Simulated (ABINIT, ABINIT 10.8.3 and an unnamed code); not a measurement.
**CaO2 (I4/mmm): Bethe-Salpeter spectra with ABINIT**

Aim: the absorption spectrum of CaO2 (I4/mmm) with electron-hole interaction, and what each part of the kernel does.

Calculated with ABINIT 10.8.3 and the unnamed code; PBEsol and many-body steps on it, plane waves.

## Step 1: Set-up

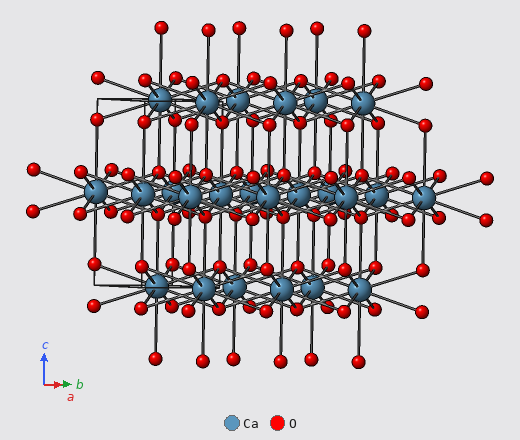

The cell as given, slightly off an axis (calcium blue, oxygen red). 2×3×1 cells are drawn. This picture shows the conventional cell, with its axes. Some periodic images of atoms are drawn too.

The cell and positions are those that the Materials Project relaxed with its own functionals (PBE, PBE+U or r2SCAN), kept fixed.

## Step 2: Empty states on the mesh, 4×4×4 mesh, 32 bands

This step: ABINIT 10.8.3; DFT, PBEsol, plane waves, norm-conserving pseudopotentials.

The sums over transitions need many empty states on a uniform mesh; this step solves for them.

Contents of run.abi:

```
acell 3*1.0 Angstrom
rprim 
  -1.640122151100 1.640122151100 3.357568460000
  1.640122151100 -1.640122151100 3.357568460000
  1.640122151100 1.640122151100 -3.357568460000
ntypat 2
znucl 20 8
natom 3
typat 1 2 2
xred 
  0.500000000000 0.500000000000 0.000000000000
  0.887950980000 0.887950980000 0.000000000000
  0.112049020000 0.112049020000 0.000000000000
pp_dirpath "pseudos"
pseudos "Ca.upf, O.upf"
ecut 36
ngkpt 4 4 4
nshiftk 1
shiftk 0 0 0
kptopt 1
chksymbreak 0
iscf -2
irdden 1
istwfk *1
nband 32
nbdbuf 4
tolwfr 1e-09
nstep 60
prtvol 0
indata_prefix "in"
outdata_prefix "out"
tmpdata_prefix "tmp"
```

Launch:

```
$ OMP_NUM_THREADS=1 mpirun -n 4 abinit run.abi > log
```

Numbers of over 12 decimals in the logs are rounded to 6 here.

The program printed:

```text
.Version 10.8.3 of ABINIT. v10.8.2 released Aug 2026.

 Symmetries : space group I4/m m m (#139); Bravais tI (body-center tetrag.)
[... echo of the input left out ...]
== DATASET  1 ==================================================================
-   mpi_nproc: 4, omp_nthreads: 1 (-1 if OMP is not activated)

--- !DatasetInfo
iteration_state: {dtset: 1, }
dimensions: {natom: 3, nkpt: 13, mband: 32, nsppol: 1, nspinor: 1, nspden: 1, mpw: 2540, }
cutoff_energies: {ecut:  36.0, pawecutdg:  -1.0, }
[...]
0.48330    0.48330    0.65979    0.76234    0.93167    0.93549    0.98075    0.98075
   1.00557    1.00557    1.13795    1.18155    1.23560    1.23560    1.28477    1.32167
 prteigrs : prtvol=0 or 1, do not print more k-points.

== END DATASET(S) ==============================================================
================================================================================

 -outvars: echo values of variables after computation  --------
            nband          32
             nkpt          13
          spgroup         139
 [... the other variables as echoed above ...]

 Calculation completed.
```

Wall time 9.9 s (4 MPI ranks of Arm Neoverse V1, shared host); peak memory 0.27 GiB.

Numbers from this step:

```yaml
gap: 2.935 eV
k_of_the_valence_top: 0.5, 0.5, 0.5
k_of_the_conduction_bottom: -0.25, -0.25, 0.25
least_direct_gap: 2.936 eV
k_points_computed: 13
lowest_point_of_the_top_converged_band_above_the_valence_top: 25.84 eV
```

On this mesh the gap is 2.935 eV.

The density comes from a self-consistent run that is not shown.

## Step 3: Screening, 4×4×4 mesh, 28 bands, screening to 98 eV

The RPA dielectric matrix is built and inverted for each q.

This step: RPA screening on PBEsol, plane waves, norm-conserving pseudopotentials.

run.abi, as its differences from that of step 2:

```diff
@@ -21,10 +21,11 @@
 chksymbreak 0
-iscf -2
-irdden 1
 istwfk *1
-nband 32
-nbdbuf 4
-tolwfr 1e-09
-nstep 60
-prtvol 0
+occopt 1
+irdwfk 1
+optdriver 3
+nband 28
+ecuteps 3.6
+inclvkb 2
+awtr 1
+symchi 1
 indata_prefix "in"
```

The program printed:

```text
.Version 10.8.3 of ABINIT. v10.8.2 released Aug 2026.

 Symmetries : space group I4/m m m (#139); Bravais tI (body-center tetrag.)
[... echo of the input left out ...]
== DATASET  1 ==================================================================
-   mpi_nproc: 4, omp_nthreads: 1 (-1 if OMP is not activated)

--- !DatasetInfo
iteration_state: {dtset: 1, }
dimensions: {natom: 3, nkpt: 13, mband: 28, nsppol: 1, nspinor: 1, nspden: 1, mpw: 2540, }
cutoff_energies: {ecut:  36.0, pawecutdg:  -1.0, }
[...]
--------------------------------------------------------------------------------
[... chi0 elements left out ...]
 For q-point:  0.000010 0.000020 0.000030
  dielectric constant =   3.3098
  dielectric constant without local fields =   3.5554

  Average fulfillment of the sum rule on Im[epsilon] for q-point    1 :     26.10  [%]
[... wings left out ...]
  q-point number  2        q = ( 0.250000, 0.000000, 0.000000) [r.l.u.]
--------------------------------------------------------------------------------
[... chi0 elements left out ...]
  Average fulfillment of the sum rule on Im[epsilon] for q-point    2 :     47.33  [%]

 [... 11 further q-points ...]
```

The job ended after 37 s (4 MPI ranks; peak memory 1.5 GiB; 2.5 min of CPU time).

Numbers from this step:

* ε∞ with local fields, on this mesh, along the program's q direction: 3.310
* the same without local fields: 3.555
* plasma frequency: 28.98 eV
* plane waves in the screening matrix: 77

Local fields lower ε∞ by 7 %. On a Γ-centred mesh this coarse the value itself is usually too large, while a short band sum pulls it down.

## Step 4: Self-energy, 4×4×4 mesh, 28 bands, screening to 98 eV

The self-energy is evaluated for the states that the input lists, and the levels follow from it, in one-shot runs by the linearised quasiparticle equation.

This step: G0W0 on PBEsol, plane waves, norm-conserving pseudopotentials.

run.abi, as its differences from that of step 3:

```diff
@@ -24,8 +24,19 @@
 irdwfk 1
-optdriver 3
+optdriver 4
 nband 28
+gwcalctyp 0
+ecutsigx 36
+symsigma 1
+nkptgw 3
+kptgw 
+  0.5000000000 0.5000000000 0.5000000000
+  -0.2500000000 -0.2500000000 0.2500000000
+  0.0000000000 0.0000000000 0.0000000000
+bdgw 
+  10 13
+  10 13
+  10 13
 ecuteps 3.6
-inclvkb 2
-awtr 1
-symchi 1
+irdscr 1
+ppmodel 1
 indata_prefix "in"
```

The program printed:

```text
.Version 10.8.3 of ABINIT. v10.8.2 released Aug 2026.

 Symmetries : space group I4/m m m (#139); Bravais tI (body-center tetrag.)
[... echo of the input left out ...]
== DATASET  1 ==================================================================
-   mpi_nproc: 4, omp_nthreads: 1 (-1 if OMP is not activated)

--- !DatasetInfo
iteration_state: {dtset: 1, }
dimensions: {natom: 3, nkpt: 13, mband: 28, nsppol: 1, nspinor: 1, nspden: 1, mpw: 2540, }
cutoff_energies: {ecut:  36.0, pawecutdg:  -1.0, }
[...]
Band     E0 <VxcDFT>   SigX SigC(E0)      Z dSigC/dE  Sig(E)    E-E0       E
[...]
12   8.788 -13.094  -6.455  -3.472   0.858  -0.166 -10.377   2.717  11.506
       13   9.572 -20.399 -12.835  -3.809   0.802  -0.247 -17.388   3.012  12.584

== END DATASET(S) ==============================================================
================================================================================

 -outvars: echo values of variables after computation  --------
           etotal      0.0000000000E+00
            nband          28
             nkpt          13
          spgroup         139
 [... the other variables as echoed above ...]

 Calculation completed.
```

Wall time 34 s (4 MPI ranks); peak memory 7.8 GiB; 2.3 min of CPU time.

Numbers from this step:

```yaml
g0w0_gap_on_the_points_computed: 5.784 eV
starting_gap_on_the_mesh: 2.935 eV
k_of_the_valence_top: 0.5, 0.5, 0.5
k_of_the_conduction_bottom: 0.5, 0.5, 0.5
least_direct_g0w0_gap_on_the_computed_points: 5.784 eV
```

The gap on the mesh goes from 2.93 eV to 5.78 eV, a correction of +2.85 eV.

The gap opens by 2.849 eV; the next steps shift the empty bands rigidly by 2.849 eV.

## Step 5: Excitons

Light makes an electron and a hole together. The Bethe-Salpeter equation adds their screened attraction and their exchange, in a window of bands around the gap.

This step: Bethe-Salpeter equation on PBEsol with a scissors shift, plane waves, norm-conserving pseudopotentials.

run.abi, as its differences from that of step 4:

```diff
@@ -24,19 +24,17 @@
 irdwfk 1
-optdriver 4
-nband 28
-gwcalctyp 0
-ecutsigx 36
-symsigma 1
-nkptgw 3
-kptgw 
-  0.5000000000 0.5000000000 0.5000000000
-  -0.2500000000 -0.2500000000 0.2500000000
-  0.0000000000 0.0000000000 0.0000000000
-bdgw 
-  10 13
-  10 13
-  10 13
+optdriver 99
+bs_calctype 1
+mbpt_sciss 2.849 eV
+bs_loband 7
+nband 18
+bs_exchange_term 1
+bs_coulomb_term 11
+bs_coupling 0
+bs_algorithm 1
+bs_freq_mesh 0 12 0.1 eV
+zcut 0.15 eV
 ecuteps 3.6
+ecutwfn 18
+inclvkb 2
 irdscr 1
-ppmodel 1
 indata_prefix "in"
```

The program printed:

```text
.Version 10.8.3 of ABINIT. v10.8.2 released Aug 2026.

 Symmetries : space group I4/m m m (#139); Bravais tI (body-center tetrag.)
[... echo of the input left out ...]
== DATASET  1 ==================================================================
-   mpi_nproc: 4, omp_nthreads: 1 (-1 if OMP is not activated)

--- !DatasetInfo
iteration_state: {dtset: 1, }
dimensions: {natom: 3, nkpt: 13, mband: 18, nsppol: 1, nspinor: 1, nspden: 1, mpw: 904, }
cutoff_energies: {ecut:  18.0, pawecutdg:  -1.0, }
electrons: {nelect:   2.20000000E+01, charge:   0.00000000E+00, occopt:   1.00000000E+00, tsmear:   1.00000000E-02, }

 Exciton: Calculation of dielectric properties by solving the Bethe-Salpeter equation
 in frequency domain and reciprocal space on a transitions basis set.
 Based on a program developed by L. Reining, V. Olevano, F. Sottile,
 S. Albrecht, and G. Onida. Incorporated in ABINIT by M. Giantomassi.

.Using double precision arithmetic ; gwpc =  8

[... cell and pseudopotentials left out ...]
--------------------------------------------------------------------------------

 ==== K-mesh for the wavefunctions ====
 Number of points in the irreducible wedge :    13
[... list of points left out ...]
 Together with 16 symmetry operations and time-reversal symmetry
 yields    64 points in the full Brillouin Zone.

 ==== Q-mesh for the screening function ====
 Number of points in the irreducible wedge :    13
[... list of points left out ...]
 Together with 16 symmetry operations and time-reversal symmetry
 yields    64 points in the full Brillouin Zone.

 vcoul_init : cutoff-mode = AUXILIARY_FUNCTION
 q-points for optical limit:   1
     1)      0.000010    0.000020    0.000030
 setmesh: FFT mesh size selected  =    15x   15x   15
          total number of points  =         3375

 ==== Fundamental parameters for the solution of the Bethe-Salpeter equation: ====
 Algorithm: Direct diagonalization.
 Dimension of the v, W matrices,  npweps  = 77
 Cutoff for the wavefunctions,    npwwfn  = 901
 Number of k-points in the IBZ,   nkibz   = 13
 Highest empty band included,     nband   = 18
 === Spin UP ===
 Number of resonant transitions          2240
 Lowest occupied state                   7
 Highest occupied state                  11
 Lowest unoccupied state                 12
 Highest unoccupied state                18
 Minimum frequency [eV]           Emin    =   0.00
 Maximum frequency [eV]           Emax    =  12.00
 Frequency step [eV]              dE      =   0.10
 Lorentzian broadening [eV]       eta     =   0.15
 RPA L0 with KS energies and KS wavefunctions
 Scissors operator energy [eV] =          2.85
 Local fields effects (v term) included
 Excitonic effects (W term) included
 Full W_GG' included
 W is read from an external SCR file
 Resonant-only calculation (Hermitian case)

 Calculating epsilon_Macro(q-->0,w), along the following directions:
 q = (  0.886455  0.000000  0.000000) [r.l.u.]
 q = (  0.000000  0.886455  0.000000) [r.l.u.]
 q = (  0.000000  0.000000  0.697606) [r.l.u.]
 q = ( -0.493282  0.493282  0.493282) [r.l.u.]
 q = (  0.493282 -0.493282  0.493282) [r.l.u.]
 q = (  1.009820  1.009820 -1.009820) [r.l.u.]
 Number of electrons calculated from density =   21.9804; Expected =   22.0000
 average of density, n =  0.090157
 r_s =    1.3835
 omega_plasma =   28.9639 [eV]

. Writing resonant excitonic Hamiltonian on file out_BSR; file size=   0.04 [Gb].
 Direct diagonalization of the resonant excitonic Hamiltonian, Matrix size= 2240
. Using LAPACK sequential version.
 Excitonic eigenvalues in eV up to n=   32
   4.32533   4.39467   4.92518   4.92646   4.97434   4.98180   5.04525   5.07099
   5.09926   5.11667   5.12743   5.13860   5.22176   5.22278   5.24665   5.25010
   5.29443   5.29525   5.41026   5.41170   5.50243   5.51203   5.52855   5.53846
   5.55042   5.56473   5.57014   5.59167   5.59220   5.60872   5.62517   5.63448

 First excitonic eigenvalue=    4.33 [eV]
 Last  excitonic eigenvalue=   21.81 [eV]

 GW  direct gap       5.78  0.00 [eV]
 EXC direct gap       4.33  0.00 [eV]
 EXC binding energy   1.46  0.00 [eV]

 Excitonic eigenvalues up to the GW energy gap [eV]
  1 (  4.33  0.00)
  2 (  4.39  0.00)
  3 (  4.93  0.00)
  4 (  4.93  0.00)
  5 (  4.97  0.00)
  6 (  4.98  0.00)
[...]
37 (  5.72  0.00)
 38 (  5.72  0.00)
 39 (  5.76  0.00)

 Macroscopic dielectric function:
 omega [eV] <KS_RPA_nlf>  <GW_RPA_nlf>  <BSE>
   0.0000   3.1515   0.0000   2.5534   0.0000   2.7048   0.0000
   0.1000   3.1520   0.0015   2.5535   0.0004   2.7051   0.0007
   0.2000   3.1536   0.0031   2.5540   0.0009   2.7057   0.0013
   0.3000   3.1561   0.0047   2.5547   0.0013   2.7068   0.0020
   0.4000   3.1598   0.0063   2.5558   0.0018   2.7084   0.0027
   0.5000   3.1645   0.0079   2.5571   0.0023   2.7104   0.0034
   0.6000   3.1703   0.0096   2.5588   0.0027   2.7129   0.0041
   0.7000   3.1772   0.0113   2.5607   0.0032   2.7159   0.0048
   0.8000   3.1853   0.0132   2.5630   0.0036   2.7193   0.0055
   0.9000   3.1947   0.0151   2.5656   0.0041   2.7232   0.0062

 Writing KS-RPA macroscopic dielectric function without local fields to file: out_RPA_NLF_MDF
 Writing GW-RPA macroscopic dielectric function without local fields to file: out_GW_NLF_MDF
 Writing EXC Macroscopic dielectric function to file: out_EXC_MDF

== END DATASET(S) ==============================================================
================================================================================

 -outvars: echo values of variables after computation  --------
           etotal      0.0000000000E+00
            nband          18
             nkpt          13
          spgroup         139
 [... the other variables as echoed above ...]

 Calculation completed.
```

Elapsed: 73 s, on 4 MPI ranks; peak memory 0.37 GiB.

Numbers from this step:

| Item | Value |
| --- | --- |
| direct gap of the transition levels | 5.785 eV |
| transitions in the window | 2240 |
| first strong exciton (over a fiftieth of the strongest listed) | 4.325 eV |
| lowest state | 4.325 eV |
| binding of the lowest state below the direct gap | 1.460 eV |
| Coulomb term of one mesh cell | 0.9344 eV |

The binding is 1.6 times the screened Coulomb term of one mesh cell (0.93 eV), so it is not shown settled.

The lowest state lies at 4.325 eV, 1.460 eV under the direct gap.

Lines within 3 meV are set at the lowest of them, and the highest group, which the list may cut short, is left out; lines within 3 meV are set at the lowest of them, and the highest group, which the list may cut short, is left out. Exciton lines, with heights relative to the strongest:

```
position (eV)  lines merged  oscillator strength, relative
        4.325             1                            100
        4.395             1                             89
        4.925             2                            0.0
        4.974             1                            0.9
        4.982             1                            7.0
        5.045             1                             56
        5.071             1                             34
        5.099             1                             13
        5.117             1                            3.7
        5.127             1                            2.4
        5.139             1                            0.5
        5.222             2                             59
```

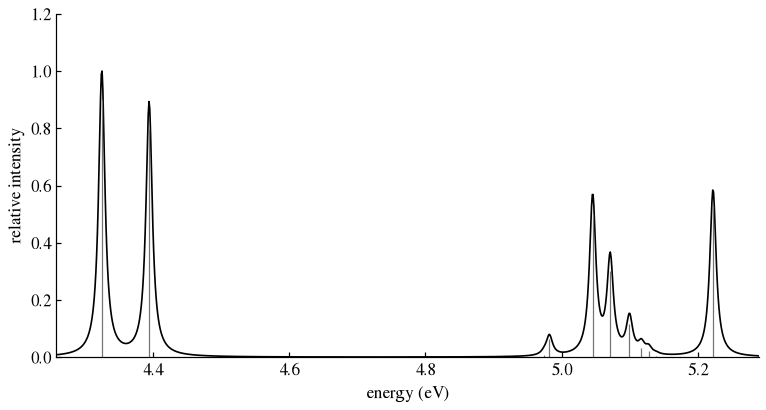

The exciton spectrum, broadened with Lorentzians of width 0.011 eV; bars mark the lines.

The ε₂ has structure finer than the step of the table below, so its rows give means over 0.5 eV, whole bins alone (the curve runs from 0 to 11.9 eV). Peaks (eV: height): BSE 5.60: 2.29, 7.80: 3.60, 8.60: 5.03, 10.70: 3.41, 11.50: 2.54; no electron-hole interaction 6.50: 1.97, 9.90: 5.26, 11.50: 8.26; Kohn-Sham, no shift 3.70: 1.86, 7.00: 5.33, 8.70: 8.03.

Mean over the three Cartesian directions of q; broadening 0.15 eV; transition window only. Limits: finite bands, cutoff and mesh; coarse k mesh; exciton not shown settled in the k mesh. Table of ε₂ by photon energy; means over each step:

```
photon energy (eV)      BSE  no electron-hole interaction  Kohn-Sham, no shift
               0.5  0.00350                       0.00238              0.00846
               1.0  0.00720                       0.00485               0.0183
               1.5   0.0114                       0.00754               0.0321
               2.0   0.0166                        0.0106               0.0572
               2.5   0.0234                        0.0141                0.144
               3.0   0.0337                        0.0186                0.600
               3.5   0.0538                        0.0245                 1.29
               4.0    0.151                        0.0331                 1.34
               4.5    0.325                        0.0474                0.497
               5.0    0.537                        0.0789                0.501
               5.5     1.71                         0.242                0.661
               6.0     1.20                         0.733                 1.84
               6.5    0.596                          1.55                 2.38
               7.0    0.646                          1.03                 4.43
               7.5     1.56                         0.467                 4.12
               8.0     2.85                         0.545                 4.22
               8.5     4.20                         0.916                 6.60
               9.0     4.24                          1.95                 5.33
               9.5     3.89                          2.89                 3.05
              10.0     3.15                          4.79                 2.12
              10.5     3.00                          3.94                 2.24
              11.0     2.40                          4.66                 2.82
              11.5     2.10                          6.78                 2.81
```

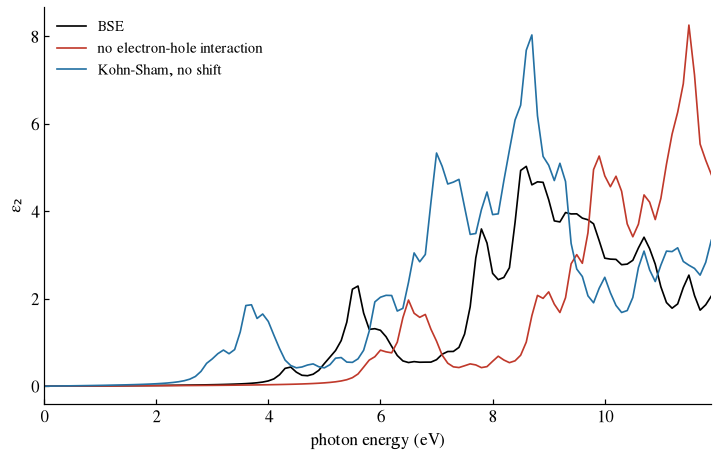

ε₂ against photon energy.

(Continued in part 2 of 3.)

[Paths, hosts, dates, memory and timing lines, banners, echoed tables and standing remarks are left out of the program output.]

[Logs are printed without paths, hosts, clocks, repeated set-up lines and the standing remarks that a program may print on its own settings, such as how far it seeks lower states.]

[Runs of the session that timed out or met a known fault of the program may be left out.]

[Hosts, paths, dates, database ids (printed as entryN), source tags and the programs' standing remarks are cut or masked in the printed files.]

[G0W0 gaps are taken among the corrected bands and points alone; a level outside them can change the order at an edge.]

[Where the unnamed code stands beside ABINIT at settings called matched, ABINIT's density can come from a denser mesh and the files from another edition; pairs whose starting gaps differed by over 0.03 eV were left out, so agreement reads better than it is.]
